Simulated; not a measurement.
# Magnetic order in a calculation of GdAg₂

GdAg₂ in the tetragonal space group I4/mmm. Collinear spins, PBEsol+U. Red arrows stand for moments up, blue ones for moments down; the arrows' direction in space is only a way to draw them. Other atoms are drawn small. Thin lines mark a cell that repeats in the calculation.

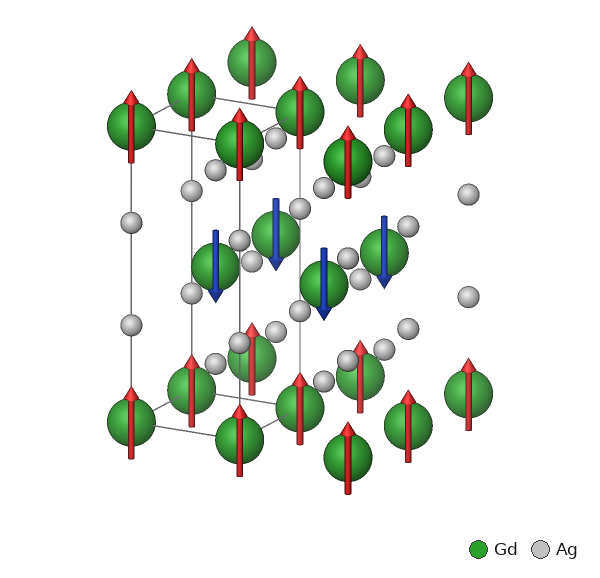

The Gd atoms carry 7.11 μB each, as the program attributes them to the atoms. Counted once each, as many moments point up as down, so the order is antiferromagnetic; the picture shows some atoms more than once. Seen from any one Gd atom, all four Gd at 3.74 Å are parallel; all four Gd at 5.29 Å are parallel; all eight Gd at 5.37 Å are antiparallel. One run doesn't tell whether another order has a lower energy.

Measured cost: 31 s on 4 threads of Arm Neoverse V2, shared host (SCF, PBEsol+U, spin-polarised, GdAg2, 6 atoms, k-mesh 7×14×14, cutoff 420 eV).
